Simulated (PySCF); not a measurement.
## Run report: C₃H₅NO, polarizability calculation

C₃H₅NO, computed with SVWN5/6-31G*, RKS (PySCF 2.14.0).

The geometry comes from this level: GFN2-xTB.

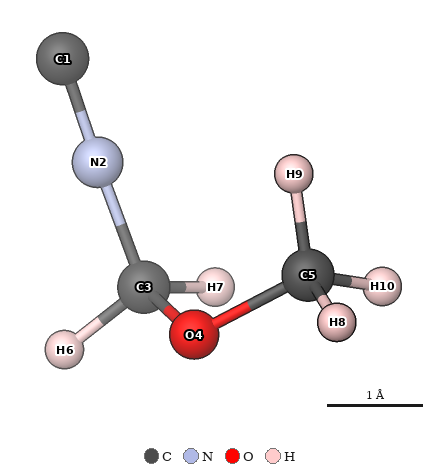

**Figure 1.** The input geometry (ball-and-stick view, seen at an oblique angle; atoms are numbered from 1 in the order of the input). Bond lengths as drawn: C–H 1.09 to 1.11 Å, C–N 1.16 to 1.41 Å and C–O 1.39 to 1.41 Å.

## Input (job.py)
```python
import numpy
from pyscf import gto, dft
from pyscf.prop.polarizability import rks

molecule = gto.Mole()
molecule.atom = [
    ('C', (-2.081850, -0.757560, 1.377380)),
    ('N', (-1.274650, 0.002940, 1.027640)),
    ('C', (-0.282380, 0.874150, 0.539310)),
    ('O', (0.081700, 0.595810, -0.775890)),
    ('C', (0.777120, -0.621890, -0.939120)),
    ('H', (-0.682610, 1.894580, 0.541290)),
    ('H', (0.583180, 0.809050, 1.223490)),
    ('H', (1.010320, -0.696170, -1.998430)),
    ('H', (0.163660, -1.477720, -0.639920)),
    ('H', (1.705520, -0.623180, -0.355750)),
]
molecule.verbose = 4
molecule.charge = 0
molecule.basis = '6-31g*'
molecule.max_memory = 40
molecule.build()

mf = dft.RKS(molecule)
mf.xc = 'svwn'
mf.max_cycle = 60
mf.conv_tol = 1e-08
mf.direct_scf_tol = 1e-13
mf.grids.level = 4
mf.kernel()

e_final = mf.e_tot
print('E = %.10f Eh' % e_final)
pol = rks.Polarizability(mf)
alpha = pol.polarizability()
print('isotropic polarizability %.4f bohr^3' % (numpy.trace(alpha) / 3))
alpha_w = pol.polarizability_with_freq(freq=0.0774)
```

Hardware: 1 thread of Intel Xeon (Granite Rapids), 64 GiB of memory available, shared host.

Launch command:
```bash
OMP_NUM_THREADS=1 python job.py
```

## Log
```
PySCF version 2.14.0

[INPUT] num. atoms = 10
[INPUT] num. electrons = 38
[INPUT] charge = 0
[INPUT] spin (= nelec alpha-beta = 2S) = 0
[INPUT] symmetry False subgroup None
[INPUT] Mole.unit = angstrom
[INPUT] Symbol           X                Y                Z      unit          X                Y                Z       unit  Magmom
[INPUT]  1 C     -2.081850000000  -0.757560000000   1.377380000000 AA   -3.934126332426  -1.431580922926   2.602870969453 Bohr   0.0
[INPUT]  2 N     -1.274650000000   0.002940000000   1.027640000000 AA   -2.408739404677   0.005555794806   1.941958154648 Bohr   0.0
[INPUT]  3 C     -0.282380000000   0.874150000000   0.539310000000 AA   -0.533620863055   1.651904091789   1.019148196239 Bohr   0.0
[INPUT]  4 O      0.081700000000   0.595810000000  -0.775890000000 AA    0.154390624377   1.125917722277  -1.466219602789 Bohr   0.0
[INPUT]  5 C      0.777120000000  -0.621890000000  -0.939120000000 AA    1.468543965922  -1.175201779606  -1.774679598102 Bohr   0.0
[INPUT]  6 H     -0.682610000000   1.894580000000   0.541290000000 AA   -1.289945949889   3.580237321078   1.022889853966 Bohr   0.0
[INPUT]  7 H      0.583180000000   0.809050000000   1.223490000000 AA    1.102050481324   1.528882921079   2.312061016144 Bohr   0.0
[INPUT]  8 H      1.010320000000  -0.696170000000  -1.998430000000 AA    1.909228098171  -1.315570636138  -3.776485379115 Bohr   0.0
[INPUT]  9 H      0.163660000000  -1.477720000000  -0.639920000000 AA    0.309272577546  -2.792486088792  -1.209273541632 Bohr   0.0
[INPUT] 10 H      1.705520000000  -0.623180000000  -0.355750000000 AA    3.222965699968  -1.177639526306  -0.672270068814 Bohr   0.0

nuclear repulsion = 163.918956364578
number of shells = 40
number of NR pGTOs = 155
number of NR cGTOs = 80
basis = 6-31g*
ecp = {}

******** <class 'pyscf.dft.rks.RKS'> ********
method = RKS
initial guess = minao
damping factor = 0
level_shift factor = 0
DIIS = <class 'pyscf.scf.diis.CDIIS'>
diis_start_cycle = 1
diis_space = 8
diis_damp = 0
SCF conv_tol = 1e-08
SCF conv_tol_grad = None
SCF max_cycles = 60
direct_scf = True
direct_scf_tol = 1e-13
XC library pyscf.dft.libxc version 7.0.0
    S. Lehtola, C. Steigemann, M. J.T. Oliveira, and M. A.L. Marques.,  SoftwareX 7, 1–5 (2018)
XC functionals = svwn
    P. A. M. Dirac.,  Math. Proc. Cambridge Philos. Soc. 26, 376 (1930)
    F. Bloch.,  Z. Phys. 57, 545 (1929)
    S. H. Vosko, L. Wilk, and M. Nusair.,  Can. J. Phys. 58, 1200 (1980)
radial grids:
    Treutler-Ahlrichs [JCP 102, 346 (1995); DOI:10.1063/1.469408] (M4) radial grids

becke partition: Becke, JCP 88, 2547 (1988); DOI:10.1063/1.454033
pruning grids: <function nwchem_prune>
grids dens level: 4
symmetrized grids: False
atomic radii adjust function: <function treutler_atomic_radii_adjust>
small_rho_cutoff = 0
Set gradient conv threshold to 0.0001
Initial guess from minao.
tot grids = 220504
init E= -245.627275792388
  HOMO = -0.325119148122603  LUMO = -0.0730521695038697  gap/eV = 6.85909
cycle= 1 E= -245.057059240372  delta_E= 0.57  |g|= 0.617  |ddm|= 3.06
  HOMO = -0.120452170091077  LUMO = 0.0153801853426621  gap/eV = 3.69619
cycle= 2 E= -244.83042947632  delta_E= 0.227  |g|= 1.24  |ddm|= 1.99
  HOMO = -0.227881774554602  LUMO = -0.00959701405184132  gap/eV = 5.93983
cycle= 3 E= -245.130910371627  delta_E= -0.3  |g|= 0.182  |ddm|= 1.46
  HOMO = -0.239958215313125  LUMO = -0.0251905797804768  gap/eV = 5.84413
cycle= 4 E= -245.13614133228  delta_E= -0.00523  |g|= 0.0929  |ddm|= 0.183
  HOMO = -0.240102173778339  LUMO = -0.0259131070739627  gap/eV = 5.82838
cycle= 5 E= -245.137568250201  delta_E= -0.00143  |g|= 0.0457  |ddm|= 0.0979
  HOMO = -0.239305024866764  LUMO = -0.0232854170644403  gap/eV = 5.87819
cycle= 6 E= -245.138049074349  delta_E= -0.000481  |g|= 0.00898  |ddm|= 0.0386
  HOMO = -0.239239616623015  LUMO = -0.0231611330360821  gap/eV = 5.87980
cycle= 7 E= -245.138066946501  delta_E= -1.79e-05  |g|= 0.0021  |ddm|= 0.00824
  HOMO = -0.239421037203167  LUMO = -0.023420598858956  gap/eV = 5.87767
cycle= 8 E= -245.138068048525  delta_E= -1.1e-06  |g|= 0.000294  |ddm|= 0.00228
  HOMO = -0.239410762126283  LUMO = -0.0234016136447037  gap/eV = 5.87791
cycle= 9 E= -245.1380680708  delta_E= -2.23e-08  |g|= 4.18e-05  |ddm|= 0.000345
  HOMO = -0.239413680890318  LUMO = -0.0234018542317984  gap/eV = 5.87798
cycle= 10 E= -245.1380680712  delta_E= -4e-10  |g|= 1.72e-05  |ddm|= 6.16e-05
  HOMO = -0.239413561872543  LUMO = -0.0234027610512602  gap/eV = 5.87795
```

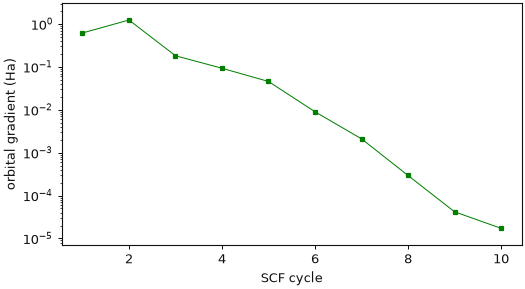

**Figure 2.** Convergence of the self-consistent field: orbital gradient against the SCF cycle. The residual comes down, with one marked jump up, by a factor of about 2, at step 2.

```
Extra cycle  E= -245.138068071087  delta_E= 1.13e-10  |g|= 2.73e-05  |ddm|= 4.22e-05
converged SCF energy = -245.138068071087
E = -245.1380680711 Eh
Isotropic polarizability 39.0091267464
Polarizability anisotropy 4.60049531803
isotropic polarizability 39.0091 bohr^3
```

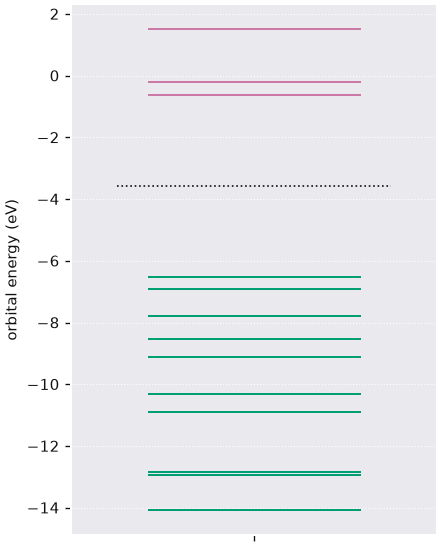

**Figure 3.** Orbital energies near the frontier; the dotted line parts filled from empty levels, and levels within 0.02 eV of each other stand side by side. Highest filled −6.51 eV, lowest empty −0.64 eV, 5.87 eV apart.

## Results in brief

- outcome: converged
- total energy: −245.138068 hartree
- basis functions: 80
- HOMO: −6.51 eV
- LUMO: −0.64 eV
- dipole moment: 3.08 D
- wall time: 4.3 min
- peak memory: 0.23 GiB
